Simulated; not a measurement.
**AlFe (Pm-3m): check of PAW against all-electron LAPW, by script**

How well does PAW follow the all-electron answer for AlFe (Pm-3m)? A script is to give a check of PAW against all-electron LAPW; the system is AlFe (Pm-3m).

All numbers are computed with the Python package of the program. The levels of theory stand in the script.

### Step 1. The system

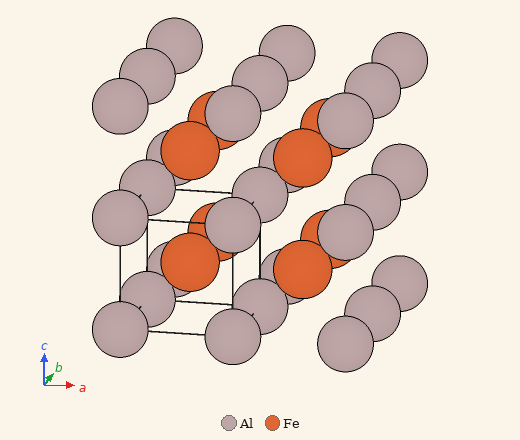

The starting structure, viewed slightly off an axis; aluminium light grey, iron orange. 2×2×2 cells are drawn. Atoms on cell faces are repeated.

No structure file is read: the coordinates are typed or built in the script.

### Step 2. The code

paw_lapw_alfe.py

```python
# -*- coding: utf-8 -*-
import dft as az
import numpy as np


def count_gap(report):
    # lowest empty less highest filled band, counting bands; zero where they overlap
    return max(report.get("gap_by_band_count_ev") or 0.0, 0.0)

system = (
    az.Lattice.of((2.91, 0.0, 0.0), (0.0, 2.91, 0.0), (0.0, 0.0, 2.91))
    .atom("Al", (0.0, 0.0, 0.0))
    .atom("Fe", (0.5, 0.5, 0.5))
    .moments(Fe=2.4)
)

job = (
    system.calculation()
    .kpoints(spacing=0.24)
    .functional("pbe")
    .spin("collinear")
    .occupations("fermi_dirac", width=0.1)
    .stress()
    .forces()
    .band_table()
)
variants = {
    "PAW": job.pseudopotentials("paw"),
    "LAPW": job.pseudopotentials("all_electron", lapw=True),
}
rows = []
for label, variant in variants.items():
    data = variant.run(threads=1, backend="cpu").report
    levels = np.array(data["eigenvalues_ev"][0]) - data["fermi_energy_ev"]
    print(label, "levels at the first k-point near E_F:", np.round(levels[np.abs(levels) < 5], 3))
    rows.append((label, data["n_electrons"], np.trace(data["stress_gpa"]) / 3, count_gap(data), data["magnetization_mub"]))
print("     treatment  electrons in bands           P GPa  gap by band count eV      moment muB")
for row in rows:
    print(f"{str(row[0]):>14s}  {row[1]:18.1f}  {row[2]:14.3f}  {row[3]:20.3f}  {row[4]:14.3f}")
```

### Step 3. What the engine is handed

The package turns the script's settings into the engine's input (first run):

```yaml
crystal:
  lattice:
    - [2.91, 0.0, 0.0]
    - [0.0, 2.91, 0.0]
    - [0.0, 0.0, 2.91]
  atoms:
    - { symbol: Al, position: [0.0, 0.0, 0.0] }
    - { symbol: Fe, position: [0.5, 0.5, 0.5] }
kpoints:
  mp_grid:
    kspacing: 0.24
hamiltonian:
  xc: pbe
  pseudopotentials:
    kind: paw
magnetization:
  spin_polarized: true
  per_species:
    Fe: 2.4
scf:
  occupations:
    method: fermi_dirac
    width: 0.1
output:
  forces: true
  stress: true
  eigenvalues: true
```

### Step 4. Launch

Run with:

```console
$ python paw_lapw_alfe.py
```

Standard output:

```text
DeckWarning: basis.ecutwfc = 420 eV, auto-derived from the records' recommended cutoffs: set by Al (normal level)
PAW levels at the first k-point near E_F: [-2.422 -2.422 -0.422 -0.422 -0.422]
LAPW levels at the first k-point near E_F: [-2.42 -2.42 -0.43 -0.43 -0.43]
     treatment  electrons in bands           P GPa  gap by band count eV      moment muB
           PAW                19.0          -5.833                 0.000           0.676
          LAPW                27.0          -5.877                 0.000           0.677
```

(Warnings from the package without file and line.)

Wall time 18 s (1 thread of Arm Neoverse V2, shared host); peak memory 0.53 GiB.

### Step 5. What changed from run to run

The engine's inputs for the other runs:

Run 2, against run 1:

```diff
@@ -15 +15,2 @@
-    kind: paw
+    kind: all_electron
+    lapw: {}
```

### Step 6. The engine's runs

The 2 runs, in the order started:

```csv
run,potentials,energy (eV/atom),pressure (GPa),moment (μB/cell),SCF cycles,CPU time (s)
1,paw,-2509.3218,-5.83,0.68,10,1.9
2,all_electron,-20621.1411,-5.88,0.68,11,16
```

Energies are free energies F = E - TS of the smeared occupations. Totals under unlike functionals or potentials can't be compared directly.

### Step 7. Outcome

| quantity | value |
| --- | --- |
| runs compared | 2 |
| difference in pressure | 0.04 GPa |

In words: PAW gives -5.833 GPa and LAPW -5.877 GPa, 0.044 GPa apart. They took 1.9 and 15.8 s of processor time. The computed bands are complete only to about 6.0 eV above the Fermi level. The mesh is modest for a metal, so energies can be off by several to tens of meV an atom and pressures by half a GPa or more; differences at equal mesh fare better. At these settings the cell as given stands under about -6 GPa, so it isn't at this functional's equilibrium volume. Pressure is positive in compression; the treatments may keep other shells as core, so totals and counts of electrons can differ.
